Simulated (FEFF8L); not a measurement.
# Fine structure above the V K edge of VPO₅

VPO₅, monoclinic, space group Cc (No. 9), with a = 7.233 Å, b = 6.939 Å, c = 7.232 Å and β = 116.9°. The EXAFS of the V atoms was computed with FEFF from the structure: scattering paths within 5 Å, amplitude factor 1. Left: the oscillations, weighted by k². Right: the size of their Fourier transform over k from 3 to 14.5 1/Å. Ticks at the foot mark the neighbours' distances.

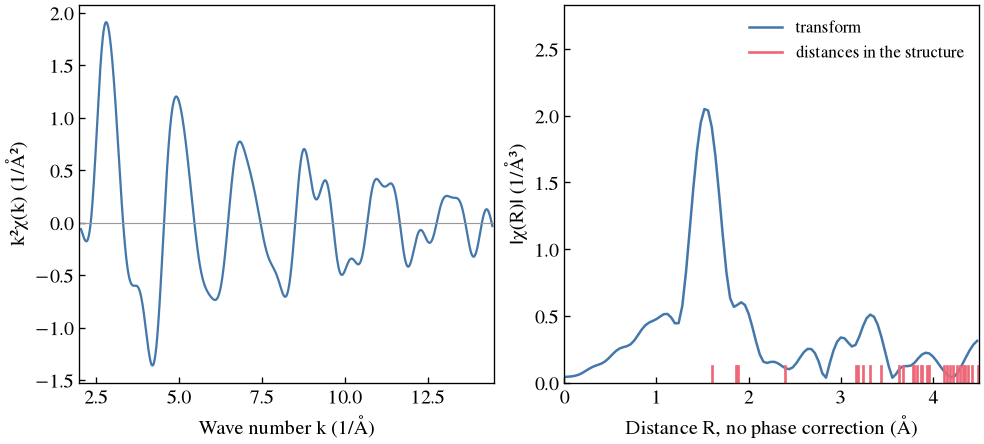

The nearest neighbours are one O at 1.60 Å, four O at 1.86 to 1.89 Å, one O at 2.39 Å and four P at 3.17 to 3.32 Å. The transform's peaks needn't stand at these distances: no phase correction is made, shells interfere, scattering over several neighbours adds peaks of its own, and a heavy neighbour alone can give two peaks. Thermal motion is put in for 20 K by a Debye model, whose Debye temperature of 690 K is assumed. As all pairs share one Debye temperature, stiff bonds come out too soft and soft ones too stiff. The cell comes from a calculation, not from diffraction.

Cost of the run (FEFF8L, EXAFS paths, VPO5, core hole full): 57 s of wall time on 1 thread of Arm Neoverse N1, shared host.
